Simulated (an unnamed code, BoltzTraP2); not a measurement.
# YbI2: deformation potentials from strained cells

What does a small strain do to the gap and valleys of YbI2? The cell was relaxed beforehand at this level; its volume lies 13.3 % under that of the starting entry.

Main program and level: unnamed code; DFT PBEsol, scalar-relativistic, plane waves, PAW.

### 1. The starting structure

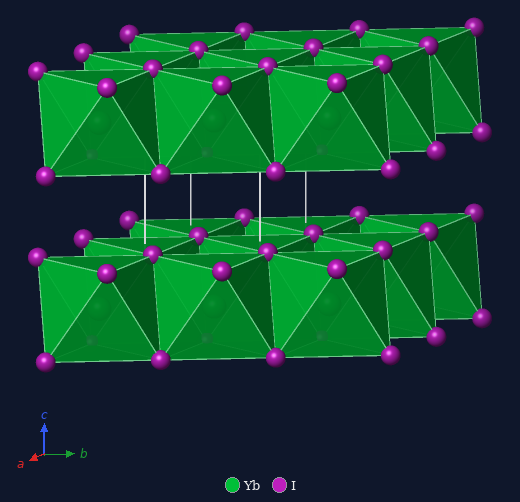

Start, viewed slightly off an axis; ytterbium green, iodine pink. 2×2×1 cells are drawn. Some periodic images of atoms are drawn too.

### 2. Tighter thresholds

The runs that follow take small differences, which need a base closer to rest than an ordinary relaxation gives.

input.yaml

```yaml
crystal:
  lattice:
    - [4.3595227226, 0.0, 0.0]
    - [-2.1797613613, 3.7754574261, 0.0]
    - [0.0, 0.0, 7.1114929064]
  atoms:
    - { symbol: Yb, position: [0.0, 0.0, 0.0] }
    - { symbol: I, position: [0.3333333333, 0.6666666667, 0.74939678] }
    - { symbol: I, position: [0.6666666667, 0.3333333333, 0.25060322] }
kpoints:
  mp_grid: { grid: [9, 9, 4] }
hamiltonian:
  xc: pbesol
scf:
  occupations: { method: fixed }
output:
  forces: true
  stress: true
  eigenvalues: true
  write_density: true
  write_potential: true
  elf: true
  volumetric_format: npy
relax:
  adjacent_minimum: "off"
  f_tol: 0.001
  max_steps: 60
  cell: { stress_tol: 0.01 }
```

Run with:

```
$ dft run input.yaml --threads 2 --pin off --max-ram 5120MiB --backend cpu --events-out ev --progress --plain --runs-dir out
```

Numbers of over 12 decimals in the logs are rounded to 6 here.

Log:

```text
Engine: dft, x86_64-unknown-linux-gnu
Pseudopotentials: kind: paw
Pseudopotential: Yb, paw, valence charge 24, recommended cutoff 420 eV (normal), Yb.paw
Pseudopotential: I, paw, valence charge 17, recommended cutoff 420 eV (normal), I.paw
Functional definition: PBEsol
  exchange = pbesol_x
  correlation = pbesol_c
Crystal: 3 atoms, lattice volume = 117.049 Å³
[...]
F+E_penalty+E_count = -28545.58973829 eV   max|allowed force component| = 4.883e-6 eV/Å   (the final SCF, on the basis selected at the relaxed cell)
  cell:  # Å, volume = 116.8307 Å³
    - [4.356470, 0, -5.661906041479032e-19]
    - [-2.178235, 3.772814, 2.8309530207394843e-19]
    - [-9.236012107976588e-19, 0, 7.108153]
  atoms:
    - { symbol: Yb, position: [0, 0, 0] }
    - { symbol: I, position: [0.333333, 0.666667, 0.749096] }
    - { symbol: I, position: [0.666667, 0.333333, 0.250904] }
[key lines of the parts left out:]
SCF converged after 8 iterations
Free energy (F): -28545.589738 eV
Fermi energy:    8.472382 eV
P = ⅓ Tr σ = -0.0005 GPa (-0.005 kbar)
```

Run time: 14 s. Hardware: 2 threads of Intel Xeon 6975P-C (Granite Rapids), shared host; peak memory 0.54 GiB; 28 s of CPU time.

Little changed from the start: no atom moved by 0.005 Å and no cell edge by 0.1 %.

Numbers from this step:

```yaml
free_energy: -28545.5897 eV
pressure: -4.64e-4 GPa
energy_per_atom: -9515.1966 eV
volume_per_atom: 38.94 Å³
vbm_k: 0, 0, 0
cbm_k: 0, 0.4444, 0
gap_on_the_ground_state_mesh: 0.7029 eV
direct_gap_on_the_ground_state_mesh: 0.7473 eV
```

### 3. Effective masses

The curvature is taken from levels at small steps around each extremum, in 13 directions and at two step lengths.

input.yaml

```yaml
crystal:
  lattice:
    - [4.3564702381, 0.0, 0.0]
    - [-2.178235119, 3.772813897, 0.0]
    - [0.0, 0.0, 7.1081532266]
  atoms:
    - { symbol: Yb, position: [0.0, 0.0, 0.0] }
    - { symbol: I, position: [0.3333333333, 0.6666666667, 0.7490959468] }
    - { symbol: I, position: [0.6666666667, 0.3333333333, 0.2509040532] }
kpoints:
  mp_grid: { grid: [9, 9, 4] }
hamiltonian:
  xc: pbesol
scf:
  occupations: { method: gaussian, width: 0.01 }
  n_extra_bands: 9
output:
  eigenvalues: true
  eigenstates:
    kpoints:
      - [0.0, -0.5, 0.0]
      - [0.00554683, -0.502773415, 0.0]
      - [0.0, -0.495196304, 0.0]
      - [0.0, -0.5, 0.009050382]
      - [0.003922201, -0.498564375, 0.0]
      - [0.003922201, -0.505357827, 0.0]
      - [0.003922201, -0.501961101, 0.006399586]
      - [0.003922201, -0.501961101, -0.006399586]
      [... 204 more points cut here ...]
checkpoint:
  read: start.run
  write: ck
  compress: false
  write_wavefunctions: false
  write_every: 100000
```

Log:

```text
Warning: checkpoint.read: basis.xc_grid differs: saved 2, current 1 (points along each axis for each point of the dense box; where the key is left out runs that use forces, runs that use the stress, dielectric runs by a finite field, finite-displacement phonons, runs of phonons.displacement_patterns under a GGA or a meta-GGA, phonons by method: dfpt, dielectric runs by the response, runs on support functions, runs on [...]
[...]
--- Band table (eV; the first three rows and the last of 43) ---
  k-point 0: bands = [... 25 lower, 8.3936, 8.4653, 8.4727, 8.4727, 9.7619, 10.5315, 10.6060, 10.6060, ... 5 higher]
  k-point 1: bands = [... 25 lower, 8.3936, 8.4416, 8.4679, 8.4679, 10.0748, 10.5712, 10.5712, 10.8064, ... 5 higher]
  k-point 2: bands = [... 25 lower, 8.3936, 8.4311, 8.4633, 8.4633, 10.1225, 10.5375, 10.5375, 11.2949, ... 5 higher]
  k-point 42: bands = [... 25 lower, 8.3589, 8.3788, 8.3788, 8.3856, 10.8667, 10.8667, 11.1302, 12.7022, ... 5 higher]
[key lines of the parts left out:]
SCF converged after 3 iterations
Free energy (F): -28545.589746 eV
Fermi energy:    8.823898 eV
```

Elapsed: 9.9 s, on 2 threads; peak memory 0.71 GiB; 19 s of CPU time.

This step gave:

* gap: 0.6712 eV
* gap on the ground-state mesh: 0.7026 eV
* direct gap on the ground-state mesh: 0.7470 eV
* least direct gap at the extrema: 0.7154 eV

Principal masses from central differences at 0.008 and 0.03 1/Å; none where several bands meet, where no mass tensor could be fitted or where the gap at the point is too small for a parabola. Band extrema:

| band | point | k1 | k2 | k3 | valleys in the zone | degeneracy | E - E_VBM (eV) | direct gap there (eV) | m1 (m_e) | m2 (m_e) | m3 (m_e) | DOS mass of one valley (m_e) | conductivity mass (m_e) | non-parabolicity (1/eV) |
| --- | --- | --- | --- | --- | --- | --- | --- | --- | --- | --- | --- | --- | --- | --- |
| conduction | M | 0 | -0.5 | 0 | 3 | 1 | 0.6712 | 0.7154 | 0.223 | 1.01 | 2.74 | 0.85 | 0.513 | - |
| conduction | Γ | 0 | 0 | 0 | 1 | 1 | 1.289 | 1.289 | 0.224 | 0.224 | 0.299 | 0.247 | 0.245 | - |
| valence | Γ | 0 | 0 | 0 | 1 | 2 | 0 | 1.289 | - | - | - | - | - | - |
| valence | L | 0 | -0.5 | -0.5 | 3 | 1 | -0.0371 | 0.8372 | - | - | - | - | - | - |

The refined gap is 0.671 eV, 32 meV under the value on the ground-state mesh, which misses an extremum. Spin–orbit coupling is left out, and with these heavy atoms it can move the edges and change the masses.

### 4. Strained cell: uniform, +0.5 %

Uniform scaling of the cell gives the volume potentials and the stiffness against it.

The cell differs from the one that the last finished run ended in (a 4.356 → 4.378 Å, b 4.356 → 4.378 Å, c 7.108 → 7.144 Å).

input.yaml

```yaml
crystal:
  lattice:
    - [4.3782525893, 0.0, 0.0]
    - [-2.1891262946, 3.7916779665, 0.0]
    - [0.0, 0.0, 7.1436939928]
  atoms:
    - { symbol: Yb, position: [0.0, 0.0, 0.0] }
    - { symbol: I, position: [0.3333333333, 0.6666666667, 0.7490959468] }
    - { symbol: I, position: [0.6666666667, 0.3333333333, 0.2509040532] }
kpoints:
  mp_grid: { grid: [6, 6, 4] }
hamiltonian:
  xc: pbesol
scf:
  occupations: { method: gaussian, width: 0.01 }
  n_extra_bands: 7
output:
  forces: true
  stress: true
  eigenvalues: true
  eigenstates:
    kpoints:
      - [0.5, 0.5, 0.0]
      - [0.0, 0.5, 0.0]
      - [0.5, 0.0, 0.0]
      - [0.0, 0.0, 0.0]
      - [0.0, 0.0, 0.0]
  write_potential: true
  volumetric_format: npy
relax:
  adjacent_minimum: "off"
  f_tol: 0.002
  max_steps: 30
```

Log:

```text
[...]
k-point 23: bands = [... 25 lower, 8.1939, 8.2130, 8.2130, 8.2195, 10.7187, 10.7187, 10.9292, 12.4722, ... 3 higher]
--- Relaxed structure (4 steps of the walk, 4 accepted, 0 SCFs on fresh bases) ---
  F+E_penalty+E_count = -28545.58762984 eV   max|allowed force component| = 4.128e-4 eV/Å
  atoms:
    - { symbol: Yb, position: [0, 0, 0.0] }
    - { symbol: I, position: [0.333333, 0.666667, 0.751485] }
    - { symbol: I, position: [0.666667, 0.333333, 0.248515] }
[key lines of the parts left out:]
SCF converged after 4 iterations
Free energy (F): -28545.587630 eV
Fermi energy:    8.650786 eV
P = ⅓ Tr σ = -0.1402 GPa (-1.402 kbar)
```

The job ended after 6.3 s (2 threads; peak memory 0.49 GiB).

Step by step:

| step | energy less that of the first step (eV) | largest force component (eV/Å) |
| --- | --- | --- |
| 1 | 0.0000 | 0.0705 |
| 2 | -0.0010 | 0.0262 |
| 3 | -0.0012 | 0.0004 |
| 4 | -0.0012 | 0.0004 |

The run keeps the 12 symmetry operations that it works with, so distortions that break them were not tested.

The atoms that moved most (Å):

| atom | dx | dy | dz | length |
| --- | --- | --- | --- | --- |
| I2 | 0.000 | 0.000 | 0.017 | 0.017 |
| I3 | 0.000 | 0.000 | -0.017 | 0.017 |

Final coordinates:

```xyz
3
Lattice="4.3783 0.0000 0.0000 -2.1891 3.7917 0.0000 0.0000 0.0000 7.1437" Properties=species:S:1:pos:R:3 pbc="T T T"
Yb    0.0000    0.0000    0.0000
I     0.0000    2.5278    5.3684
I     2.1891    1.2639    1.7753
```

From the run's Fermi level; bands 1 to 29 are filled. Levels at the listed points:

| k1 | k2 | k3 | band 27 (eV) | band 28 (eV) | band 29 (eV) | band 30 (eV) | band 31 (eV) | band 32 (eV) |
| --- | --- | --- | --- | --- | --- | --- | --- | --- |
| 0.5 | 0.5 | 0 | -0.4374 | -0.4203 | -0.3889 | 0.3461 | 2.346 | 2.855 |
| 0 | 0.5 | 0 | -0.4374 | -0.4203 | -0.3889 | 0.3461 | 2.346 | 2.855 |
| 0.5 | 0 | 0 | -0.4374 | -0.4203 | -0.3889 | 0.3461 | 2.346 | 2.855 |
| 0 | 0 | 0 | -0.3518 | -0.346 | -0.346 | 0.9001 | 1.748 | 1.772 |
| 0 | 0 | 0 | -0.3518 | -0.346 | -0.346 | 0.9001 | 1.748 | 1.772 |

The pressure is -0.14 GPa.

From the first step to the last the energy fell by 0.001 eV, and the largest move was 0.017 Å (I2 and 1 other atom alike).

### 5. Strained cell: uniform, -0.5 %

The same strain reversed: the difference of the two runs gives the linear term.

The cell differs from the one that the last finished run ended in (a 4.378 → 4.335 Å, b 4.378 → 4.335 Å, c 7.144 → 7.073 Å).

Changes to input.yaml since step 4:

```diff
@@ -2,5 +2,5 @@
   lattice:
-    - [4.3782525893, 0.0, 0.0]
-    - [-2.1891262946, 3.7916779665, 0.0]
-    - [0.0, 0.0, 7.1436939928]
+    - [4.3346878869, 0.0, 0.0]
+    - [-2.1673439434, 3.7539498275, 0.0]
+    - [0.0, 0.0, 7.0726124605]
   atoms:
```

Log:

```text
[...]
Crystal: 3 atoms, lattice volume = 115.087 Å³
Basis set: ecut = 420 eV, 2273 PW (Γ), exchange–correlation on 60×60×96 points (8 copies of the dense FFT grid, shifted against one another)
Bands: 36, of which v1, the nominal top of the filled ones, is band 29 counted from 1 (28 counted from 0)
Symmetry: 12 space group operations
[...]
k-point 23: bands = [... 25 lower, 8.5375, 8.5580, 8.5580, 8.5646, 11.0184, 11.0184, 11.3383, 12.9376, ... 3 higher]
--- Relaxed structure (4 steps of the walk, 4 accepted, 0 SCFs on fresh bases) ---
  F+E_penalty+E_count = -28545.58736354 eV   max|allowed force component| = 5.089e-4 eV/Å
  atoms:
    - { symbol: Yb, position: [0, 0, 1.6351557840567912e-19] }
    - { symbol: I, position: [0.333333, 0.666667, 0.746641] }
    - { symbol: I, position: [0.666667, 0.333333, 0.253359] }
[key lines of the parts left out:]
SCF converged after 4 iterations
Free energy (F): -28545.587364 eV
Fermi energy:    8.974367 eV
P = ⅓ Tr σ = 0.1747 GPa (1.747 kbar)
```

Elapsed: 6.3 s, on 2 threads; peak memory 0.5 GiB; 12 s of CPU time.

Step by step:

| step | energy less that of the first step (eV) | largest force component (eV/Å) |
| --- | --- | --- |
| 1 | 0.0000 | 0.0762 |
| 2 | -0.0010 | 0.0356 |
| 3 | -0.0013 | 0.0005 |
| 4 | -0.0013 | 0.0005 |

Forces are held to the 12 operations that the run works with; a distortion that breaks them can't arise in this run.

The atoms that moved most (Å):

| atom | dx | dy | dz | length |
| --- | --- | --- | --- | --- |
| I2 | 0.000 | 0.000 | -0.017 | 0.017 |
| I3 | 0.000 | 0.000 | 0.017 | 0.017 |

The relaxed structure:

```xyz
3
Lattice="4.3347 0.0000 0.0000 -2.1673 3.7539 0.0000 0.0000 0.0000 7.0726" Properties=species:S:1:pos:R:3 pbc="T T T"
Yb    0.0000    0.0000    0.0000
I     0.0000    2.5026    5.2807
I     2.1673    1.2513    1.7919
```

From the run's Fermi level; bands 1 to 29 are filled. Levels at the listed points:

| k1 | k2 | k3 | band 27 (eV) | band 28 (eV) | band 29 (eV) | band 30 (eV) | band 31 (eV) | band 32 (eV) |
| --- | --- | --- | --- | --- | --- | --- | --- | --- |
| 0.5 | 0.5 | 0 | -0.4177 | -0.3995 | -0.3657 | 0.3202 | 2.43 | 2.91 |
| 0 | 0.5 | 0 | -0.4177 | -0.3995 | -0.3657 | 0.3202 | 2.43 | 2.91 |
| 0.5 | 0 | 0 | -0.4177 | -0.3995 | -0.3657 | 0.3202 | 2.43 | 2.91 |
| 0 | 0 | 0 | -0.3295 | -0.3201 | -0.3201 | 1.004 | 1.695 | 1.821 |
| 0 | 0 | 0 | -0.3295 | -0.3201 | -0.3201 | 1.004 | 1.695 | 1.821 |

The pressure is 0.17 GPa.

### 6. Strained cell: along x, +0.5 %

A stretch along x gives the potentials and stresses for that axis.

The cell differs from the one that the last finished run ended in (a 4.335 → 4.378 Å, b 4.335 → 4.362 Å, c 7.073 → 7.108 Å).

Changes to input.yaml since step 5:

```diff
@@ -2,5 +2,5 @@
   lattice:
-    - [4.3346878869, 0.0, 0.0]
-    - [-2.1673439434, 3.7539498275, 0.0]
-    - [0.0, 0.0, 7.0726124605]
+    - [4.3782525893, 0.0, 0.0]
+    - [-2.1891262946, 3.772813897, 0.0]
+    - [0.0, 0.0, 7.1081532266]
   atoms:
```

Log:

```text
[...]
Crystal: 3 atoms, lattice volume = 117.415 Å³
Basis set: ecut = 420 eV, 2297 PW (Γ), exchange–correlation on 60×60×96 points (8 copies of the dense FFT grid, shifted against one another)
Bands: 36, of which v1, the nominal top of the filled ones, is band 29 counted from 1 (28 counted from 0)
Symmetry: 4 space group operations
[...]
k-point 46: bands = [... 25 lower, 8.3152, 8.3283, 8.3324, 8.3434, 9.8707, 10.9006, 11.6726, 11.9997, ... 3 higher]
--- Relaxed structure (3 steps of the walk, 3 accepted, 0 SCFs on fresh bases) ---
  F+E_penalty+E_count = -28545.58815446 eV   max|allowed force component| = 9.240e-4 eV/Å
  atoms:
    - { symbol: Yb, position: [0, 0, 0] }
    - { symbol: I, position: [0.333786, 0.667572, 0.749737] }
    - { symbol: I, position: [0.666214, 0.332428, 0.250263] }
[key lines of the parts left out:]
SCF converged after 6 iterations
Free energy (F): -28545.588154 eV
Fermi energy:    8.758389 eV
P = ⅓ Tr σ = -0.0532 GPa (-0.532 kbar)
```

Run time: 9.1 s. Hardware: 2 threads; peak memory 0.55 GiB.

The steps of the relaxation:

| step | energy less that of the first step (eV) | largest force component (eV/Å) |
| --- | --- | --- |
| 1 | 0.0000 | 0.0186 |
| 2 | -0.0001 | 0.0074 |
| 3 | -0.0001 | 0.0009 |

The run keeps the 4 symmetry operations that it works with, so distortions that break them were not tested.

The relaxed structure:

```cif
data_structure
_symmetry_space_group_name_H-M 'P 1'
_symmetry_Int_Tables_number 1
_cell_length_a 4.3783
_cell_length_b 4.3619
_cell_length_c 7.1082
_cell_angle_alpha 90.000
_cell_angle_beta 90.000
_cell_angle_gamma 120.124
_cell_volume 117.41
loop_
_atom_site_label
_atom_site_type_symbol
_atom_site_fract_x
_atom_site_fract_y
_atom_site_fract_z
_atom_site_occupancy
Yb1 Yb 0.00000 0.00000 0.00000 1
I2 I 0.33379 0.66757 0.74974 1
I3 I 0.66621 0.33243 0.25026 1
```

From the run's Fermi level; bands 1 to 29 are filled. Levels at the listed points:

| k1 | k2 | k3 | band 27 (eV) | band 28 (eV) | band 29 (eV) | band 30 (eV) | band 31 (eV) | band 32 (eV) |
| --- | --- | --- | --- | --- | --- | --- | --- | --- |
| 0.5 | 0.5 | 0 | -0.4303 | -0.4132 | -0.3809 | 0.3403 | 2.368 | 2.881 |
| 0 | 0.5 | 0 | -0.43 | -0.4122 | -0.3811 | 0.3369 | 2.382 | 2.862 |
| 0.5 | 0 | 0 | -0.4303 | -0.4132 | -0.3809 | 0.3403 | 2.368 | 2.881 |
| 0 | 0 | 0 | -0.3436 | -0.3375 | -0.3369 | 0.9286 | 1.74 | 1.766 |
| 0 | 0 | 0 | -0.3436 | -0.3375 | -0.3369 | 0.9286 | 1.74 | 1.766 |

First to last step the energy falls by 0.000 eV; the largest move, 0.006 Å, is that of I2 and 1 other atom alike.

### 7. Strained cell: along x, -0.5 %

The same strain reversed: the difference of the two runs gives the linear term.

The cell differs from the one that the last finished run ended in (a 4.378 → 4.335 Å, b 4.362 → 4.351 Å, γ 120.1 → 119.9°).

Changes to input.yaml since step 6:

```diff
@@ -2,4 +2,4 @@
   lattice:
-    - [4.3782525893, 0.0, 0.0]
-    - [-2.1891262946, 3.772813897, 0.0]
+    - [4.3346878869, 0.0, 0.0]
+    - [-2.1673439434, 3.772813897, 0.0]
     - [0.0, 0.0, 7.1081532266]
```

Log:

```text
[...]
Crystal: 3 atoms, lattice volume = 116.247 Å³
Basis set: ecut = 420 eV, 2289 PW (Γ), exchange–correlation on 60×60×96 points (8 copies of the dense FFT grid, shifted against one another)
Bands: 36, of which v1, the nominal top of the filled ones, is band 29 counted from 1 (28 counted from 0)
Symmetry: 4 space group operations
[...]
k-point 46: bands = [... 25 lower, 8.4270, 8.4397, 8.4446, 8.4557, 9.9626, 11.0097, 11.8111, 12.1387, ... 3 higher]
--- Relaxed structure (3 steps of the walk, 3 accepted, 0 SCFs on fresh bases) ---
  F+E_penalty+E_count = -28545.58803341 eV   max|allowed force component| = 1.048e-3 eV/Å
  atoms:
    - { symbol: Yb, position: [0, 0, 0.0] }
    - { symbol: I, position: [0.332883, 0.665765, 0.748386] }
    - { symbol: I, position: [0.667117, 0.334235, 0.251614] }
[key lines of the parts left out:]
SCF converged after 6 iterations
Free energy (F): -28545.588033 eV
Fermi energy:    8.862903 eV
P = ⅓ Tr σ = 0.0753 GPa (0.753 kbar)
```

Wall time 9.1 s (2 threads); peak memory 0.55 GiB.

Step by step:

| step | energy less that of the first step (eV) | largest force component (eV/Å) |
| --- | --- | --- |
| 1 | 0.0000 | 0.0214 |
| 2 | -0.0001 | 0.0093 |
| 3 | -0.0001 | 0.0010 |

The run keeps the 4 symmetry operations that it works with, so distortions that break them were not tested.

Final coordinates:

```cif
data_structure
_symmetry_space_group_name_H-M 'P 1'
_symmetry_Int_Tables_number 1
_cell_length_a 4.3347
_cell_length_b 4.3510
_cell_length_c 7.1082
_cell_angle_alpha 90.000
_cell_angle_beta 90.000
_cell_angle_gamma 119.876
_cell_volume 116.25
loop_
_atom_site_label
_atom_site_type_symbol
_atom_site_fract_x
_atom_site_fract_y
_atom_site_fract_z
_atom_site_occupancy
Yb1 Yb 0.00000 0.00000 0.00000 1
I2 I 0.33288 0.66577 0.74839 1
I3 I 0.66712 0.33423 0.25161 1
```

From the run's Fermi level; bands 1 to 29 are filled. Levels at the listed points:

| k1 | k2 | k3 | band 27 (eV) | band 28 (eV) | band 29 (eV) | band 30 (eV) | band 31 (eV) | band 32 (eV) |
| --- | --- | --- | --- | --- | --- | --- | --- | --- |
| 0.5 | 0.5 | 0 | -0.4235 | -0.4055 | -0.3726 | 0.3277 | 2.408 | 2.884 |
| 0 | 0.5 | 0 | -0.424 | -0.4065 | -0.3723 | 0.3308 | 2.394 | 2.903 |
| 0.5 | 0 | 0 | -0.4235 | -0.4055 | -0.3726 | 0.3277 | 2.408 | 2.884 |
| 0 | 0 | 0 | -0.3365 | -0.3282 | -0.3276 | 0.9739 | 1.702 | 1.787 |
| 0 | 0 | 0 | -0.3365 | -0.3282 | -0.3276 | 0.9739 | 1.702 | 1.787 |

First to last step the energy falls by 0.000 eV; the largest move, 0.006 Å, is that of I2 and 1 other atom alike.

[end of part 1 of 2]

[Launcher and loader lines and one remark on files are left out of these logs.]

[Logs are printed without paths, hosts, clocks, repeated set-up lines and the standing remarks that a program may print on its own settings, such as how far it seeks lower states.]

[Hosts, paths, dates, database ids (printed as entryN), source tags and the programs' standing remarks are cut or masked in the printed files.]
